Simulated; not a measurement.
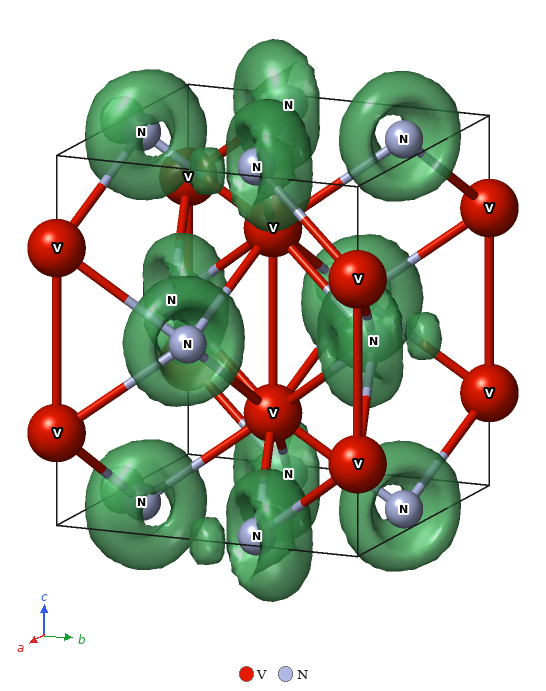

The picture shows: VN2. Isosurface of the ELF at 0.75 (green), seen slightly off an axis. Core shells and regions of very low density are left out. Sticks mark near contacts.

Space group I4/mcm; not relaxed (largest force 0.5 eV/Å); computed pressure about −12 GPa in this cell; computed without spin polarisation.

These are results of an electronic-structure code, DFT PBEsol, scalar-relativistic, plane waves, PAW, not measurements.

Core electrons are frozen (PAW), and the valence fields are smoothed inside the atomic spheres.

Q: What do the ELF domains correspond to?

A: The ELF exceeds this value in four regions between bonded N–N atoms and eight regions wrapped around N (the valence shell of each), counted in one cell of 12 atoms. Any copies at cell faces, edges or corners count once.

Values along some short contacts:
N–N (1.40 Å): the ELF peaks at about 0.85 between the atoms. V–N (2.13 Å): the ELF peaks at about 0.90 in the valence shell of N, 0.7 Å from its nucleus, and is about 0.30 at the midpoint: no shared electron pair shows on this line.

Run time: the PBEsol single point behind this (6 atoms in its input) needed 28 s on one thread of Intel Xeon Platinum 8259CL (Skylake/Cascade Lake), with a peak memory of 0.56 GiB. The host was shared with other jobs. The program was a development build.
